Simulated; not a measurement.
# Relaxation around P on the Pt site in Rb₂PtF₆

P on the Pt site in Rb₂PtF₆, a crystal with space group P3̄m1: charge state +1, in a supercell of 54 atoms. The atoms were relaxed with PBEsol.

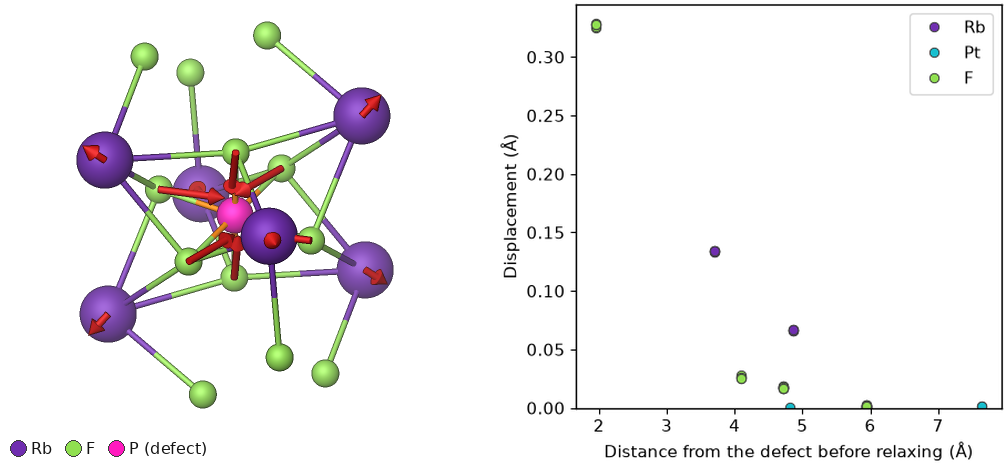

Left: the surroundings of the defect before relaxing, with arrows 5 times as long as the displacements. Right: how far each other atom moves.

The nearest neighbours of the P atom are six F. Their distance from it shrinks from 1.95 to 1.63 Å on average. The largest displacement of another atom is 0.33 Å; beyond 4.8 Å, half the shortest distance between a defect and its periodic image, no atom moves by more than 0.07 Å.

Cost of the run (relaxation of atoms, PBEsol, Rb12PPt5F36, 54 atoms, charge +1, k-mesh 1×1×1, cutoff 420 eV): 1.9 min of wall time on 4 threads of Arm Neoverse V1, shared host.
